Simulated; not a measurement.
# AlN: a relaxation

Aim: relax the cell and atoms of AlN.

Program: an electronic-structure code. Level of theory: DFT PBEsol, scalar-relativistic, plane waves, PAW. These are calculated values, not measurements.

### 1 The structure to begin with

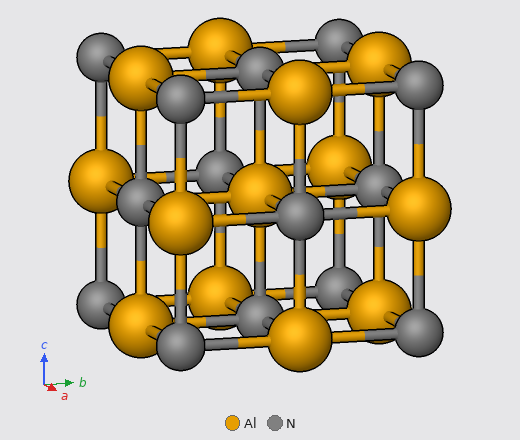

Start, viewed slightly off an axis; aluminium amber, nitrogen grey. Atoms on the faces are drawn again on the opposite ones. The cell drawn here is the conventional one.

Structure file:

```cif
data_structure
_symmetry_space_group_name_H-M 'Fm-3m'
_symmetry_Int_Tables_number 225
_cell_length_a 4.0690
_cell_length_b 4.0690
_cell_length_c 4.0690
_cell_angle_alpha 90.000
_cell_angle_beta 90.000
_cell_angle_gamma 90.000
_cell_volume 67.37
loop_
_atom_site_label
_atom_site_type_symbol
_atom_site_symmetry_multiplicity
_atom_site_Wyckoff_symbol
_atom_site_fract_x
_atom_site_fract_y
_atom_site_fract_z
_atom_site_occupancy
Al1 Al 4 b 0.50000 0.00000 0.00000 1
N1 N 4 a 0.00000 0.00000 0.00000 1
```

Source of the structure: the Materials Project (structure only).

### 2 A first look at the start

input.yaml reads:

```yaml
crystal:
  lattice:
    - [0.0, 2.034518, 2.034518]
    - [2.034518, 0.0, 2.034518]
    - [2.034518, 2.034518, 0.0]
  atoms:
    - { symbol: Al, position: [0.5, 0.5, 0.5] }
    - { symbol: "N", position: [0.0, 0.0, 0.0] }
basis:
  ecutwfc: 420
kpoints:
  mp_grid: { grid: [8, 8, 8] }
hamiltonian:
  xc: pbesol
scf:
  occupations: { method: gaussian, width: 0.1 }
output:
  forces: true
  stress: true
  eigenvalues: true
```

Run with:

```sh
$ dft run input.yaml --threads 2 --pin off --max-ram 5120MiB --backend cpu --events-out ev --progress --plain --runs-dir out
```

The program printed:

```text
[... 32 lines left out ...]
SCF 1 converged in 6 iterations: F = -905.748650 eV  dr2 = 4.93e-12
SCF converged after 6 iterations
Free energy (F): -905.748650 eV
Harris-Foulkes:  -905.748650 eV  (|F-HF|=4.55e-13)
Internal energy: -905.748650 eV  (E = F + TS)
E sigma→0 (E₀):  -905.748650 eV
Fermi energy:    13.064450 eV
--- Per-component energies (eV) ---
  E_band       = 36.490079
  E_kinetic    = 161.479093
  E_local      = -170.123079  (includes V_loc(G=0)·N_el)
  E_nonlocal   = 54.302546
  E_hartree    = 61.459802
  E_xc         = -101.937758
  E_vxc        = -109.207267  (∫ρ·V_xc dr)
  E_paw        = -577.304652  (= ΣΔE_a)
  E_vpaw       = -22.880914  (= ΣTr[D̂ρ^β])
  E_aug_tail   = 0.000094  (compensation charges beyond the density's cutoff)
  E_ewald      = -333.671934
  E_core_change = 0.047238  (= ΣΔE_core)
  E_smearing   = -0.000000  (= −TS)
  E_closure    = -0.000000  (closes the sum)
  Σ components = -905.748650   (vs F -905.748650, Δ=0.00e0)
--- Forces (eV/Å), atoms counted from 1 ---
  atom   1  Al     0.00000000    -0.00000000     0.00000000
  atom   2  N     -0.00000000     0.00000000     0.00000000
  max |Σ_I F_I| component: 1.31e-31 eV/Å
--- Stress (GPa, compression-positive) ---
       -4.471134       0.000000      -0.000000
       -0.000000      -4.471134       0.000000
       -0.000000       0.000000      -4.471134
  P = ⅓ Tr σ = -4.4711 GPa (-44.711 kbar)
--- Band table (eV; the first three rows and the last of 29) ---
  k-point 0: bands = ["-6.4903", "10.8750", "10.8750", "10.8750", "16.2543", "22.7979", "22.7979", "22.7979"]
  k-point 1: bands = ["-6.1750", "9.3737", "10.6930", "10.6930", "17.1286", "21.6505", "23.2077", "23.2077"]
  k-point 2: bands = ["-5.2780", "6.5548", "10.2978", "10.2978", "17.5070", "21.7508", "22.9405", "22.9405"]
  k-point 28: bands = ["-2.1465", "5.2251", "5.2251", "6.9819", "18.7385", "21.3701", "21.3701", "22.8216"]
```

It took 0.91 s on 2 threads of Arm Neoverse V2, shared host; peak memory 0.23 GiB.

Read-out: pressure -4.5 GPa, largest force 0.00 eV/Å, gap on this mesh 4.38 eV. By this gap the next run takes a mesh of 10×10×10 and a smearing of 0.02 eV.

### 3 The relaxation

Changes to input.yaml since step 2:

```diff
@@ -11,3 +11,3 @@
 kpoints:
-  mp_grid: { grid: [8, 8, 8] }
+  mp_grid: { grid: [10, 10, 10] }
 hamiltonian:
@@ -15,3 +15,3 @@
 scf:
-  occupations: { method: gaussian, width: 0.1 }
+  occupations: { method: gaussian, width: 0.02 }
 output:
@@ -20 +20,10 @@
   eigenvalues: true
+  write_density: true
+  write_potential: true
+  elf: true
+  volumetric_format: npy
+relax:
+  adjacent_minimum: "off"
+  f_tol: 0.005
+  max_steps: 80
+  cell: { stress_tol: 0.05 }
```

Run with:

```sh
$ dft run input.yaml --threads 2 --pin off --max-ram 5120MiB --backend cpu --events-out ev --progress --plain --runs-dir out
```

The program printed:

```text
Warning: RAYON_NUM_THREADS=2 ignored (pool sized by the plan → 2); use --threads N
Engine: dft, aarch64-unknown-linux-gnu
Pseudopotentials: kind: paw
Pseudopotential: Al, paw, valence charge 3, recommended cutoff 420 eV (normal), Al.paw
Pseudopotential: N, paw, valence charge 5, recommended cutoff 420 eV (normal), N.paw
Functional definition: PBEsol
  exchange = pbesol_x
  correlation = pbesol_c
Crystal: 2 atoms, lattice volume = 16.843 Å³
Basis set: ecut = 420 eV, 331 PW (Γ), exchange–correlation on 40×40×40 points (8 copies of the dense FFT grid, shifted against one another)
Bands: 8, of which v1, the nominal top of the filled ones, is band 4 counted from 1 (3 counted from 0)
Symmetry: 48 space group operations
Space group: Fm-3m (ITA 225), of the structure as read, at distance tolerance 2.6e-5 Å
k-points: 47 of 1000
Non-local potential: Al, projectors of the file, l = 0: 2, l = 1: 2, l = 2: 1
Non-local potential: N, projectors of the file, l = 0: 2, l = 1: 2, l = 2: 1
PAW form: soft (Blöchl's): semilocal exchange-correlation on the pseudo side does not see the compensation charge
PAW frozen core: Al, regenerated for the run's functional, and the local potential with it (the file was generated under x = pbe(κ = 0.804, μ = 0.2195149727645171), c = pbe(β = 0.06672455060314922))
PAW frozen core: N, regenerated for the run's functional, and the local potential with it (the file was generated under x = pbe(κ = 0.804, μ = 0.2195149727645171), c = pbe(β = 0.06672455060314922))
PAW one-centre angular grid: Al, 110 points (default); XC on 64 Gauss nodes
PAW one-centre angular grid: N, 110 points (default); XC on 64 Gauss nodes
Initial density: superposition of atomic densities (neutral atoms: chi_scale 0, normalization atom), corrected by the library's trained network
Initial wavefunctions: pseudopotential atomic-orbital guess
Functional: x = pbesol(κ = 0.804, μ = 0.12345679012345678), c = pbesol(β = 0.046)
SCF iter   1: F=—  HF=-905.755058 eV  |F-HF|=—  |Δ(HF+E_count)|=         —  Δρ=1.08e-2  dr2=1.89e-2  ethr=1.77e-3  ⟨swp⟩=4.7  Hψ=2620  notcnv=0
preconditioner: auto → none  [insulator: Δε(μ)=4.244 eV  Ē_g=16.456 eV  σ=0.020 eV  W_gap=1.00  n_scr=0 (ndim 8)  ℏωp=25.6 eV  f_vac=0.000  D(μ)=0.00/eV (n_scr^D=0)  ε∞_Penn≈3.4]
SCF iter   2: F=—  HF=-905.749606 eV  |F-HF|=—  |Δ(HF+E_count)|=   5.45e-3  Δρ=3.78e-3  dr2=1.64e-3  ethr=2.37e-4  ⟨swp⟩=2.7  Hψ=1029  notcnv=0
SCF iter   3: F=—  HF=-905.749104 eV  |F-HF|=—  |Δ(HF+E_count)|=   5.02e-4  Δρ=7.99e-4  dr2=3.43e-5  ethr=2.05e-5  ⟨swp⟩=2.4  Hψ=691  notcnv=0
SCF iter   4: F=—  HF=-905.749104 eV  |F-HF|=—  |Δ(HF+E_count)|=   4.50e-8  Δρ=4.74e-5  dr2=1.83e-7  ethr=4.28e-7  ⟨swp⟩=1.2  Hψ=387  notcnv=0
iter 5 did not close the SCF: its close was put off for the readings that it lacked (scf_convergence_deferred on its scf_iter line)
SCF iter   5: F=-905.749104 eV  HF=-905.749104 eV  |F-HF|=2.37e-10  |Δ(HF+E_count)|=   1.49e-8  Δρ=4.37e-6  dr2=5.94e-10  ethr=2.29e-9  ⟨swp⟩=2.3  Hψ=545  notcnv=0
SCF iter   6: F=-905.749104 eV  HF=-905.749104 eV  |F-HF|=5.68e-13  |Δ(HF+E_count)|=  3.52e-10  Δρ=2.99e-7  dr2=5.50e-12  ethr=7.43e-12  ⟨swp⟩=4.1  Hψ=1583  notcnv=0
SCF 1 converged in 6 iterations: F = -905.749104 eV  dr2 = 5.50e-12
relax step   1: F+E_penalty+E_count = -905.74910382 eV  Δ(F+E_penalty+E_count) = +0.000e0 eV  max|allowed force component| = 4.142e-30 eV/Å  Δτ_max = 0.0000 Å  P = -4.468 GPa  Ω = 16.843 Å³  (6 SCF iters, accepted)
Crystal: 2 atoms, lattice volume = 16.702 Å³
Initial density: handed on by an earlier stage of this run
Initial wavefunctions: those handed on with the density
iter 1 solved again at ethr=6.84e-6 eV; its pass at ethr=3.10e-3 eV (dr2=5.47e-4 eV) is discarded
SCF iter   1: F=—  HF=-905.752780 eV  |F-HF|=—  |Δ(HF+E_count)|=         —  Δρ=1.78e-3  dr2=5.49e-4  ethr=6.84e-6  ⟨swp⟩=1.0  Hψ=2917  notcnv=0
preconditioner: auto → none  [insulator: Δε(μ)=4.483 eV  Ē_g=16.621 eV  σ=0.020 eV  W_gap=1.00  n_scr=0 (ndim 8)  ℏωp=25.7 eV  f_vac=0.000  D(μ)=0.00/eV (n_scr^D=0)  ε∞_Penn≈3.4]
SCF iter   2: F=—  HF=-905.752615 eV  |F-HF|=—  |Δ(HF+E_count)|=   1.65e-4  Δρ=6.84e-4  dr2=4.84e-5  ethr=6.84e-6  ⟨swp⟩=2.2  Hψ=692  notcnv=0
SCF iter   3: F=—  HF=-905.752589 eV  |F-HF|=—  |Δ(HF+E_count)|=   2.59e-5  Δρ=1.59e-4  dr2=2.20e-6  ethr=6.06e-7  ⟨swp⟩=2.5  Hψ=541  notcnv=0
SCF iter   4: F=-905.752587 eV  HF=-905.752587 eV  |F-HF|=6.01e-10  |Δ(HF+E_count)|=   1.73e-6  Δρ=9.64e-6  dr2=6.38e-9  ethr=2.50e-9  ⟨swp⟩=8.2  Hψ=2510  notcnv=0
SCF 2 converged in 4 iterations: F = -905.752587 eV  dr2 = 6.38e-9
relax step   2: F+E_penalty+E_count = -905.75258739 eV  Δ(F+E_penalty+E_count) = -3.484e-3 eV  max|allowed force component| = 4.109e-31 eV/Å  Δτ_max = 0.0000 Å  P = -2.335 GPa  Ω = 16.702 Å³  energy of the carried Pulay correction = +4.959e-4 eV  (4 SCF iters, dr2 threshold 2.00e-7 eV, accepted)
Crystal: 2 atoms, lattice volume = 16.551 Å³
iter 1 solved again at ethr=8.12e-6 eV; its pass at ethr=3.10e-3 eV (dr2=6.50e-4 eV) is discarded
SCF iter   1: F=—  HF=-905.754435 eV  |F-HF|=—  |Δ(HF+E_count)|=         —  Δρ=1.95e-3  dr2=6.51e-4  ethr=8.12e-6  ⟨swp⟩=1.0  Hψ=2925  notcnv=0
preconditioner: auto → none  [insulator: Δε(μ)=4.571 eV  Ē_g=16.733 eV  σ=0.020 eV  W_gap=1.00  n_scr=0 (ndim 8)  ℏωp=25.8 eV  f_vac=0.000  D(μ)=0.00/eV (n_scr^D=0)  ε∞_Penn≈3.4]
SCF iter   2: F=—  HF=-905.754237 eV  |F-HF|=—  |Δ(HF+E_count)|=   1.98e-4  Δρ=7.41e-4  dr2=5.54e-5  ethr=8.12e-6  ⟨swp⟩=2.2  Hψ=698  notcnv=0
SCF iter   3: F=—  HF=-905.754209 eV  |F-HF|=—  |Δ(HF+E_count)|=   2.82e-5  Δρ=1.76e-4  dr2=2.67e-6  ethr=6.93e-7  ⟨swp⟩=2.5  Hψ=541  notcnv=0
SCF iter   4: F=-905.754206 eV  HF=-905.754206 eV  |F-HF|=6.43e-10  |Δ(HF+E_count)|=   2.10e-6  Δρ=1.08e-5  dr2=7.98e-9  ethr=2.50e-9  ⟨swp⟩=8.3  Hψ=2518  notcnv=0
SCF 3 converged in 4 iterations: F = -905.754206 eV  dr2 = 7.98e-9
relax step   3: F+E_penalty+E_count = -905.75420644 eV  Δ(F+E_penalty+E_count) = -1.619e-3 eV  max|allowed force component| = 3.862e-31 eV/Å  Δτ_max = 0.0000 Å  P = +0.058 GPa  Ω = 16.551 Å³  energy of the carried Pulay correction = +1.034e-3 eV  (4 SCF iters, dr2 threshold 2.00e-7 eV, accepted)
Crystal: 2 atoms, lattice volume = 16.555 Å³
iter 1 solved again at ethr=5.01e-9 eV; its pass at ethr=3.10e-3 eV (dr2=4.01e-7 eV) is discarded
SCF iter   1: F=—  HF=-905.754201 eV  |F-HF|=—  |Δ(HF+E_count)|=         —  Δρ=5.13e-5  dr2=4.01e-7  ethr=5.01e-9  ⟨swp⟩=1.0  Hψ=2842  notcnv=0
preconditioner: auto → none  [insulator: Δε(μ)=4.542 eV  Ē_g=16.720 eV  σ=0.020 eV  W_gap=1.00  n_scr=0 (ndim 8)  ℏωp=25.8 eV  f_vac=0.000  D(μ)=0.00/eV (n_scr^D=0)  ε∞_Penn≈3.4]
SCF iter   2: F=—  HF=-905.754194 eV  |F-HF|=—  |Δ(HF+E_count)|=   7.12e-6  Δρ=1.67e-5  dr2=3.45e-8  ethr=5.01e-9  ⟨swp⟩=2.1  Hψ=537  notcnv=0
SCF iter   3: F=-905.754194 eV  HF=-905.754194 eV  |F-HF|=5.56e-10  |Δ(HF+E_count)|=   1.23e-8  Δρ=2.25e-6  dr2=2.50e-10  ethr=1.04e-10  ⟨swp⟩=6.2  Hψ=1512  notcnv=0
SCF 4 converged in 3 iterations: F = -905.754194 eV  dr2 = 2.50e-10
relax step   4: F+E_penalty+E_count = -905.75419417 eV  Δ(F+E_penalty+E_count) = +1.227e-5 eV  max|allowed force component| = 6.492e-31 eV/Å  Δτ_max = 0.0000 Å  P = -0.000 GPa  Ω = 16.555 Å³  energy of the carried Pulay correction = +1.021e-3 eV  (3 SCF iters, dr2 threshold 8.32e-9 eV, accepted)
Initial wavefunctions: pseudopotential atomic-orbital guess (no wavefunctions were taken with the density)
iter 1 solved again at ethr=1.01e-8 eV; its pass at ethr=3.10e-3 eV (dr2=8.06e-7 eV) is discarded
SCF iter   1: F=—  HF=-905.753175 eV  |F-HF|=—  |Δ(HF+E_count)|=         —  Δρ=1.04e-4  dr2=2.44e-7  ethr=1.01e-8  ⟨swp⟩=3.3  Hψ=3838  notcnv=0
SCF iter   2: F=—  HF=-905.753168 eV  |F-HF|=—  |Δ(HF+E_count)|=   6.92e-6  Δρ=4.95e-5  dr2=6.10e-8  ethr=3.06e-9  ⟨swp⟩=2.4  Hψ=543  notcnv=0
SCF iter   3: F=—  HF=-905.753168 eV  |F-HF|=—  |Δ(HF+E_count)|=   9.83e-8  Δρ=1.79e-5  dr2=1.29e-8  ethr=7.62e-10  ⟨swp⟩=2.3  Hψ=524  notcnv=0
SCF iter   4: F=—  HF=-905.753168 eV  |F-HF|=—  |Δ(HF+E_count)|=   9.31e-9  Δρ=1.32e-6  dr2=8.38e-11  ethr=1.61e-10  ⟨swp⟩=2.2  Hψ=542  notcnv=0
SCF iter   5: F=-905.753168 eV  HF=-905.753168 eV  |F-HF|=1.02e-12  |Δ(HF+E_count)|=  6.01e-11  Δρ=1.47e-7  dr2=2.08e-12  ethr=1.00e-12  ⟨swp⟩=4.9  Hψ=1276  notcnv=0
SCF 5 converged in 5 iterations: F = -905.753168 eV  dr2 = 2.08e-12
relax step   5: F+E_penalty+E_count = -905.75316833 eV  Δ(F+E_penalty+E_count) = +1.026e-3 eV  max|allowed force component| = 4.355e-31 eV/Å  Δτ_max = 0.0000 Å  P = -0.095 GPa  Ω = 16.555 Å³  stress off target by 9.55e-2 GPa  SCF on the basis re-selected at this cell (its energy is not comparable with the rows above)  (5 SCF iters)
basis re-selected at this cell: Δ(F+E_penalty+E_count) = +1.026e-3 eV, ΔP = -0.095 GPa vs the last step (what re-selecting the basis moved, of the pressure what is left beyond the Pulay correction that the steps carried, after the strain that the cell walked since its last selection, with what the two solves' SCF thresholds leave and, on support functions, any second-order correction that the steps lacked; it is no measure of the basis error at this ecutwfc). This SCF's stress stands 9.55e-2 GPa from its target on what of the cell is left free (relax.cell.stress_tol is 5.00e-2 GPa) and its largest allowed force component is 4.36e-31 eV/Å (relax.f_tol is 5.00e-3 eV/Å): not within both, so this SCF does not close the relaxation
Crystal: 2 atoms, lattice volume = 16.549 Å³
iter 1 solved again at ethr=1.28e-8 eV; its pass at ethr=3.10e-3 eV (dr2=1.02e-6 eV) is discarded
SCF iter   1: F=—  HF=-905.753199 eV  |F-HF|=—  |Δ(HF+E_count)|=         —  Δρ=7.74e-5  dr2=1.02e-6  ethr=1.28e-8  ⟨swp⟩=1.0  Hψ=2855  notcnv=0
preconditioner: auto → none  [insulator: Δε(μ)=4.547 eV  Ē_g=16.725 eV  σ=0.020 eV  W_gap=1.00  n_scr=0 (ndim 8)  ℏωp=25.8 eV  f_vac=0.000  D(μ)=0.00/eV (n_scr^D=0)  ε∞_Penn≈3.4]
SCF iter   2: F=—  HF=-905.753192 eV  |F-HF|=—  |Δ(HF+E_count)|=   7.47e-6  Δρ=2.84e-5  dr2=8.13e-8  ethr=1.28e-8  ⟨swp⟩=2.2  Hψ=528  notcnv=0
SCF iter   3: F=-905.753192 eV  HF=-905.753192 eV  |F-HF|=3.55e-9  |Δ(HF+E_count)|=   2.98e-8  Δρ=6.67e-6  dr2=3.92e-9  ethr=2.85e-10  ⟨swp⟩=6.7  Hψ=1581  notcnv=0
SCF 6 converged in 3 iterations: F = -905.753192 eV  dr2 = 3.92e-9
relax step   6: F+E_penalty+E_count = -905.75319186 eV  Δ(F+E_penalty+E_count) = -2.353e-5 eV  max|allowed force component| = 4.437e-31 eV/Å  Δτ_max = 0.0000 Å  P = -0.001 GPa  Ω = 16.549 Å³  energy of the carried Pulay correction = +2.176e-5 eV  (3 SCF iters, dr2 threshold 2.28e-8 eV, accepted)
iter 1 solved again at ethr=1.45e-8 eV; its pass at ethr=3.10e-3 eV (dr2=1.16e-6 eV) is discarded
SCF iter   1: F=—  HF=-905.753199 eV  |F-HF|=—  |Δ(HF+E_count)|=         —  Δρ=7.39e-6  dr2=4.26e-9  ethr=1.45e-8  ⟨swp⟩=3.1  Hψ=3811  notcnv=0
preconditioner: auto → none  [insulator: Δε(μ)=4.546 eV  Ē_g=16.725 eV  σ=0.020 eV  W_gap=1.00  n_scr=0 (ndim 8)  ℏωp=25.8 eV  f_vac=0.000  D(μ)=0.00/eV (n_scr^D=0)  ε∞_Penn≈3.4]
SCF iter   2: F=—  HF=-905.753192 eV  |F-HF|=—  |Δ(HF+E_count)|=   7.16e-6  Δρ=3.07e-6  dr2=9.33e-10  ethr=5.32e-11  ⟨swp⟩=2.0  Hψ=564  notcnv=0
SCF iter   3: F=—  HF=-905.753192 eV  |F-HF|=—  |Δ(HF+E_count)|=  6.48e-10  Δρ=1.89e-6  dr2=4.59e-10  ethr=1.17e-11  ⟨swp⟩=2.2  Hψ=538  notcnv=0
SCF iter   4: F=-905.753192 eV  HF=-905.753192 eV  |F-HF|=3.87e-12  |Δ(HF+E_count)|=  1.33e-10  Δρ=3.22e-7  dr2=9.90e-12  ethr=1.00e-12  ⟨swp⟩=3.8  Hψ=1626  notcnv=0
SCF 7 converged in 4 iterations: F = -905.753192 eV  dr2 = 9.90e-12
relax step   7: F+E_penalty+E_count = -905.75319186 eV  Δ(F+E_penalty+E_count) = -2.344e-10 eV  max|allowed force component| = 6.451e-31 eV/Å  Δτ_max = 0.0000 Å  P = -0.001 GPa  Ω = 16.549 Å³  stress off target by 1.03e-3 GPa  SCF on the basis re-selected at this cell (its energy is not comparable with the rows above)  (4 SCF iters)
basis re-selected at this cell: Δ(F+E_penalty+E_count) = -2.344e-10 eV, ΔP = -0.000 GPa vs the last step (what re-selecting the basis moved, of the pressure what is left beyond the Pulay correction that the steps carried, after the strain that the cell walked since its last selection, with what the two solves' SCF thresholds leave and, on support functions, any second-order correction that the steps lacked; it is no measure of the basis error at this ecutwfc). This SCF's stress stands 1.03e-3 GPa from its target on what of the cell is left free (relax.cell.stress_tol is 5.00e-2 GPa) and its largest allowed force component is 6.45e-31 eV/Å (relax.f_tol is 5.00e-3 eV/Å): within both
SCF converged after 4 iterations
Free energy (F): -905.753192 eV
Harris-Foulkes:  -905.753192 eV  (|F-HF|=3.87e-12)
Internal energy: -905.753192 eV  (E = F + TS)
E sigma→0 (E₀):  -905.753192 eV
Fermi energy:    13.396452 eV
--- Per-component energies (eV) ---
  E_band       = 37.956855
  E_kinetic    = 162.370729
  E_local      = -168.400639  (includes V_loc(G=0)·N_el)
  E_nonlocal   = 54.448749
  E_hartree    = 61.045565
  E_xc         = -102.202584
  E_vxc        = -109.544012  (∫ρ·V_xc dr)
  E_paw        = -577.427748  (= ΣΔE_a)
  E_vpaw       = -23.009236  (= ΣTr[D̂ρ^β])
  E_aug_tail   = 0.000094  (compensation charges beyond the density's cutoff)
  E_ewald      = -335.634597
  E_core_change = 0.047238  (= ΣΔE_core)
  E_smearing   = -0.000000  (= −TS)
  E_closure    = 0.000000  (closes the sum)
  Σ components = -905.753192   (vs F -905.753192, Δ=0.00e0)
--- Forces (eV/Å), atoms counted from 1 ---
  atom   1  Al     0.00000000    -0.00000000    -0.00000000
  atom   2  N     -0.00000000     0.00000000     0.00000000
  max |Σ_I F_I| component: 6.82e-31 eV/Å
--- Stress (GPa, compression-positive) ---
       -0.001032      -0.000000      -0.000000
       -0.000000      -0.001032      -0.000000
       -0.000000      -0.000000      -0.001032
  P = ⅓ Tr σ = -0.0010 GPa (-0.010 kbar)
--- Band table (eV; the first three rows and the last of 47) ---
  k-point 0: bands = ["-6.4001", "11.1234", "11.1234", "11.1234", "16.7521", "23.1022", "23.1022", "23.1022"]
  k-point 1: bands = ["-6.1941", "10.0999", "10.9995", "10.9995", "17.3761", "22.2167", "23.4045", "23.4045"]
  k-point 2: bands = ["-5.5945", "7.9481", "10.6993", "10.6993", "17.9926", "21.7639", "23.6145", "23.6145"]
  k-point 46: bands = ["-1.9729", "4.7888", "6.0621", "7.2783", "18.6652", "20.2749", "22.9765", "23.8696"]
--- Relaxed structure (5 steps of the walk, 5 accepted, 2 SCFs on fresh bases) ---
  F+E_penalty+E_count = -905.75319186 eV   max|allowed force component| = 6.451e-31 eV/Å   (the final SCF, on the basis selected at the relaxed cell)
  cell:  # Å, volume = 16.5491 Å³
    - [-2.054071850761035e-34, 2.022620916602916, 2.022620916602916]
    - [2.022620916602916, -6.942444394820242e-34, 2.022620916602916]
    - [2.022620916602916, 2.022620916602916, -8.869131944758886e-34]
  atoms:
    - { symbol: Al, position: [0.5, 0.5, 0.5] }
    - { symbol: N, position: [6.113633576847393e-35, -5.719205604147545e-35, -5.719205604147558e-35] }
```

It took 2.6 s on 2 threads of Arm Neoverse V2, shared host; peak memory 0.25 GiB.

The steps of the relaxation:

| step | energy from step 1 (eV/cell) | largest force component (eV/Å) | pressure (GPa) | volume (Å³) |
| --- | --- | --- | --- | --- |
| 1 | 0.0000 | 0.0000 | -4.47 | 16.84 |
| 2 | -0.0035 | 0.0000 | -2.33 | 16.70 |
| 3 | -0.0051 | 0.0000 | 0.06 | 16.55 |
| 4 | -0.0051 | 0.0000 | 0.00 | 16.55 |
| 5 | -0.0041 | 0.0000 | -0.10 | 16.55 |
| 6 | -0.0041 | 0.0000 | 0.00 | 16.55 |
| 7 | -0.0041 | 0.0000 | 0.00 | 16.55 |

Step 1 is the start. Steps 5, 7 each repeat the geometry before them on a plane-wave basis chosen anew, so the energy can jump there without any move.

Lengths and angles in the start's conventional setting:

|  | before | after | change |
| --- | --- | --- | --- |
| a (Å) | 4.069 | 4.045 | -0.6 % |
| b (Å) | 4.069 | 4.045 | -0.6 % |
| c (Å) | 4.069 | 4.045 | -0.6 % |
| volume (Å³/atom) | 8.42 | 8.27 | -1.7 % |
| shortest distance (Å) | 2.035 | 2.023 | -0.6 % |
| space group (0.01 Å) | Fm-3m | Fm-3m | same |

Forces and stress were held to the start's 48 operations: a distortion of lower symmetry was not tested.

The maps below are laid out on this run's own conventional cell (a, b, c = 4.045, 4.045, 4.045 Å).

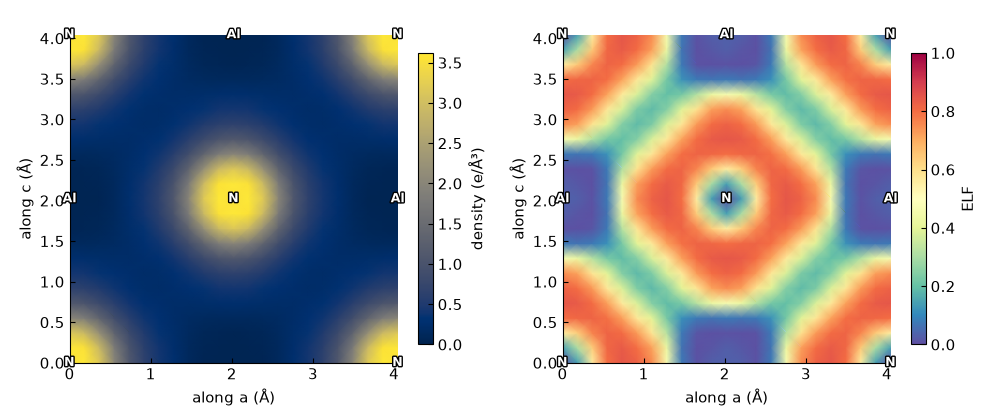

Density (left) and ELF (right) in a lattice plane of the grid's cell (edges 4.05 and 4.05 Å, at 0.000 of the third edge), which holds Al and N. Only atoms in the plane are labelled. Both are smooth fields of the valence electrons: close to the nuclei they are not physical.

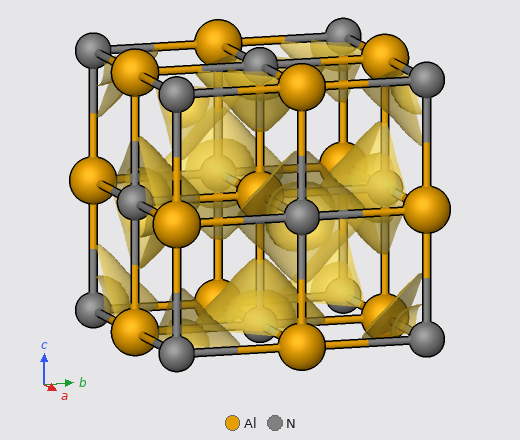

Surface of ELF = 0.79, drawn in one cell.

The highest ELF values outside the cores: 0.85 in the shell around N, 0.7 Å from N.

(Continued in part 2 of 2.)
